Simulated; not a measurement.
YRh: single-point calculation

YRh (P4mm, 2 atoms in the cell), computed with DFT PBE, scalar-relativistic, plane waves, PAW, no spin polarisation.

The structure derives from an entry of the Crystallography Open Database. Figures and captions count atoms from 1; the log counts them from 0 in places.

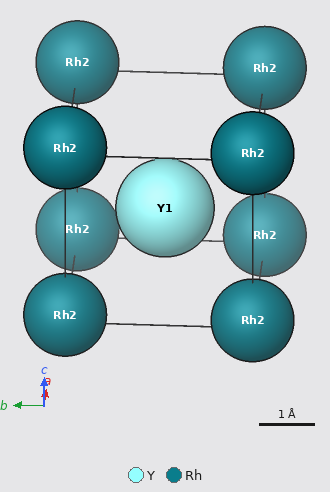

Fig. 1: The structure as given in the input (spheres-only view of the cell of the calculation, set on other vectors, seen at an oblique angle; atoms are numbered from 1 in the order of the input).

### Input
```yaml
crystal:
  lattice:
    - [3.4624386583, 0.0, 0.0]
    - [0.0, 3.4624386583, 0.0]
    - [0.0, 0.0, 3.4624386583]
  atoms:
    - { symbol: "Y", position: [0.5, 0.4471160942, 0.5] }
    - { symbol: Rh, position: [0.0, 0.0456893776, 0.0] }
basis:
  ecutwfc: 420
kpoints:
  mp_grid: { grid: [14, 14, 14] }
hamiltonian:
  xc: pbe
scf:
  occupations: { method: gaussian, width: 0.15 }
output:
  forces: true
  stress: true
  eigenvalues: true
  write_density: true
  write_potential: true
  elf: true
  volumetric_format: npy
```

Launched with:
```bash
dft run input.yaml --threads 1 --pin off --max-ram 2048MiB --backend cpu --events-out ev --progress --plain --runs-dir out
```

### The program's output
```
Engine: dft, aarch64-unknown-linux-gnu
Pseudopotentials: kind: paw
Pseudopotential: Y, paw, valence charge 11, recommended cutoff 420 eV (normal), Y.paw
Pseudopotential: Rh, paw, valence charge 17, recommended cutoff 420 eV (normal), Rh.paw
Functional definition: PBE
  parameter kappa = 0.804
  parameter beta = 0.06672455060314922
  exchange = pbe_x(kappa = kappa, mu = beta*pi^2/3)
  correlation = pbe_c(beta = beta)
Crystal: 2 atoms, lattice volume = 41.509 Å³
Basis set: ecut = 420 eV, 799 PW (Γ), exchange–correlation on 48×48×48 points (8 copies of the dense FFT grid, shifted against one another)
Bands: 18, of which v1, the nominal top of the filled ones, is band 14 counted from 1 (13 counted from 0)
Symmetry: 8 space group operations
Space group: P4mm (ITA 99), of the structure as read, at distance tolerance 3.5e-5 Å
k-points: 288 of 2744 (time reversal used)
Non-local potential: Y, projectors of the file, l = 0: 3, l = 1: 2, l = 2: 2, l = 3: 1
Non-local potential: Rh, projectors of the file, l = 0: 3, l = 1: 2, l = 2: 2, l = 3: 1
PAW form: soft (Blöchl's): semilocal exchange-correlation on the pseudo side does not see the compensation charge
PAW one-centre angular grid: Y, 590 points (default); XC on 64 Gauss nodes
PAW one-centre angular grid: Rh, 590 points (default); XC on 64 Gauss nodes
Initial density: superposition of atomic densities (neutral atoms: chi_scale 0, normalization atom), corrected by the library's trained network
Initial wavefunctions: pseudopotential atomic-orbital guess
Functional: x = pbe(κ = 0.804, μ = 0.2195149727645171), c = pbe(β = 0.06672455060314922)
SCF iter   1: F=—  HF=-10253.037767 eV  |F-HF|=—  |Δ(HF+E_count)|=         —  Δρ=1.94e-3  dr2=1.25e-3  ethr=1.77e-3  ⟨swp⟩=4.1  Hψ=20925  notcnv=0
preconditioner: auto → none  [metal: Δε(μ)=0.003 eV  Ē_g=11.399 eV  σ=0.150 eV  W_gap=0.01  n_scr=6 (ndim 8)  ℏωp=24.5 eV  f_vac=0.000  D(μ)=1.34/eV (n_scr^D=6)  sad-step TF]
SCF iter   2: F=—  HF=-10253.039339 eV  |F-HF|=—  |Δ(HF+E_count)|=   1.57e-3  Δρ=1.09e-3  dr2=5.19e-4  ethr=4.47e-6  ⟨swp⟩=3.0  Hψ=11788  notcnv=0
SCF iter   3: F=—  HF=-10253.039334 eV  |F-HF|=—  |Δ(HF+E_count)|=   5.20e-6  Δρ=4.05e-4  dr2=8.89e-5  ethr=1.85e-6  ⟨swp⟩=2.0  Hψ=6817  notcnv=0
SCF iter   4: F=—  HF=-10253.039311 eV  |F-HF|=—  |Δ(HF+E_count)|=   2.33e-5  Δρ=8.79e-5  dr2=8.31e-7  ethr=3.17e-7  ⟨swp⟩=2.3  Hψ=8524  notcnv=0
iter 5 did not close the SCF: its close was put off for the readings that it lacked (scf_convergence_deferred on its scf_iter line)
SCF iter   5: F=-10253.039311 eV  HF=-10253.039311 eV  |F-HF|=3.33e-8  |Δ(HF+E_count)|=   2.21e-7  Δρ=2.35e-5  dr2=6.14e-8  ethr=2.97e-9  ⟨swp⟩=2.3  Hψ=9266  notcnv=0
SCF iter   6: F=-10253.039311 eV  HF=-10253.039311 eV  |F-HF|=2.02e-9  |Δ(HF+E_count)|=   4.11e-8  Δρ=3.76e-6  dr2=5.84e-9  ethr=2.19e-10  ⟨swp⟩=4.9  Hψ=29354  notcnv=0
SCF 1 converged in 6 iterations: F = -10253.039311 eV  dr2 = 5.84e-9
  greatest PAW one-centre occupation: 1.000 electrons in one spin orbital (limit 2), on the Rh atom at site 1 (counted from 0), in its partial waves of l = 0
```

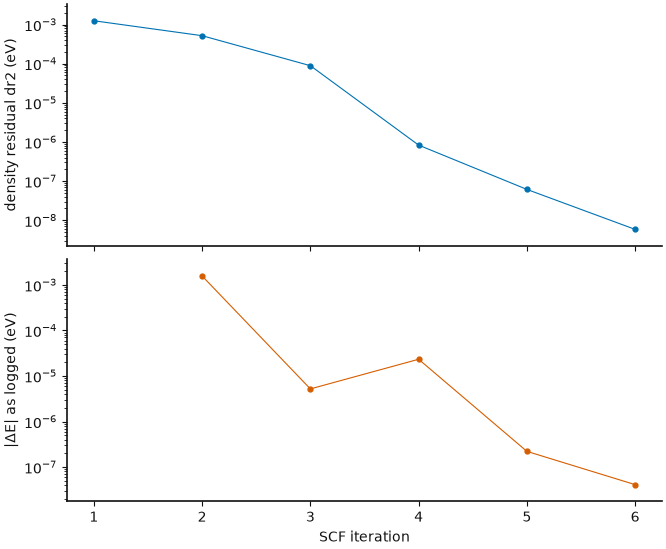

Fig. 2: Convergence of the self-consistent field: density residual dr2 and size of the energy change against the SCF iteration. The residual falls at every step.

```
SCF converged after 6 iterations
Free energy (F): -10253.039311 eV
Harris-Foulkes:  -10253.039311 eV  (|F-HF|=2.02e-9)
Internal energy: -10253.024208 eV  (E = F + TS)
E sigma→0 (E₀):  -10253.031760 eV
Entropy (-TS):   -0.015103 eV (-7.551 meV/atom)
Fermi energy:    14.713222 eV
--- Per-component energies (eV) ---
  E_band       = -262.775553
  E_kinetic    = 881.895777
  E_local      = -2664.228902  (includes V_loc(G=0)·N_el)
  E_nonlocal   = 407.736265
  E_hartree    = 958.849813
  E_xc         = -396.102348
  E_vxc        = -478.706385  (∫ρ·V_xc dr)
  E_paw        = -6413.926403  (= ΣΔE_a)
  E_vpaw       = -327.174053  (= ΣTr[D̂ρ^β])
  E_aug_tail   = 0.000909  (compensation charges beyond the density's cutoff)
  E_ewald      = -3027.249320
  E_smearing   = -0.015103  (= −TS)
  E_closure    = -0.000000  (closes the sum)
  Σ components = -10253.039311   (vs F -10253.039311, Δ=0.00e0)
--- Forces (eV/Å), atoms counted from 1 ---
  atom   1  Y     -0.00000000     1.05224368     0.00000000
  atom   2  Rh    -0.00000000    -1.05230137     0.00000000
  max |Σ_I F_I| component: 5.77e-5 eV/Å
--- Stress (GPa, compression-positive) ---
        1.073855       0.000000       0.000000
        0.000000      -1.701027       0.000000
        0.000000       0.000000       1.073855
  P = ⅓ Tr σ = 0.1489 GPa (1.489 kbar)
--- Band table (eV; the first three rows and the last of 288) ---
  k-point 0: bands = ["-63.1569", "-31.0839", "-31.0839", "-31.0578", "-27.4235", "-7.3000", "-7.2645", "-7.2645", "9.0890", "10.9553", "11.2997", "12.9774", "13.2622", "13.2622", "16.2956", "17.1465", "20.1305", "20.1305"]
  k-point 1: bands = ["-63.1568", "-31.0856", "-31.0837", "-31.0575", "-27.4212", "-7.2983", "-7.2890", "-7.2634", "9.1823", "11.0113", "11.3271", "12.9660", "13.2453", "13.2716", "16.2674", "17.1397", "19.9636", "20.1074"]
  k-point 2: bands = ["-63.1567", "-31.0904", "-31.0834", "-31.0569", "-27.4148", "-7.3575", "-7.2930", "-7.2604", "9.4550", "11.1625", "11.4142", "12.9391", "13.1949", "13.2937", "16.1755", "17.1174", "19.4155", "19.5584"]
  k-point 287: bands = ["-63.1537", "-31.1044", "-31.1044", "-31.0754", "-27.3221", "-7.6517", "-7.6184", "-7.6184", "12.3934", "12.3934", "12.4340", "13.9224", "14.0286", "14.0286", "14.0890", "14.1233", "19.3908", "21.2664"]
```

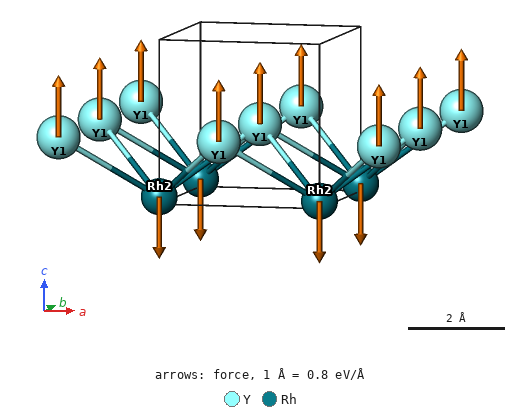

Fig. 3: Forces on the atoms as orange arrows (ball-and-stick view of the cell of the calculation, set on other vectors, seen slightly off an axis; bonded neighbours outside the cell are drawn too; atoms are numbered from 1 in the order of the input). The largest act on Rh2 (1.05 eV/Å); Y1 (1.05 eV/Å). The geometry is not a stationary point of this energy.

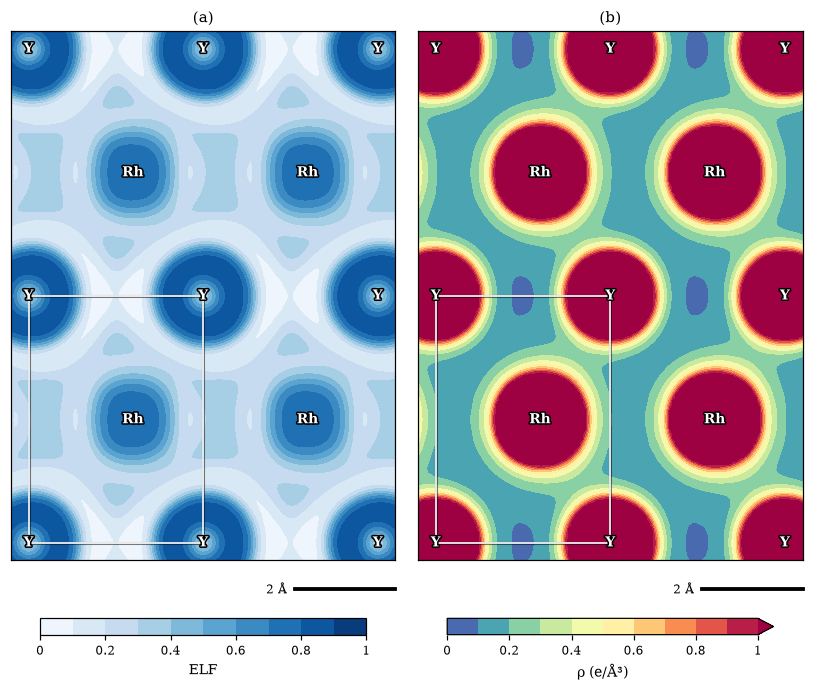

Fig. 4: (a) electron localisation function; (b) valence pseudo-density on the (11̄0) plane of the conventional cell. The section cuts through Y and Rh sites. Y–Rh (2.82 Å): the density is about 0.27 e/Å³ at the midpoint; the ELF is about 0.20 at the midpoint; no shared electron pair. Away from the nuclei the density in this plane falls to 0.09 e/Å³ at its lowest. The strong features right at Y and Rh lie inside the PAW spheres (semicore, d or f shells) and say nothing about bonding. In a PAW calculation such maps are meaningful between the atoms, not at the nuclei.

### Summary

```csv
quantity,value
outcome,converged
space group (tolerance 0.01 Å),P4mm (99)
electrons treated,28
free energy,−10253.0393 eV
Fermi energy,14.713 eV
gap on the k-point mesh,none (metallic)
pressure,0.15 GPa
largest force (length of the vector),1.052 eV/Å
hardware,"1 thread of Arm Neoverse V2, 24 GiB of memory available, shared host"
wall time,19 s
peak memory,0.47 GiB
```
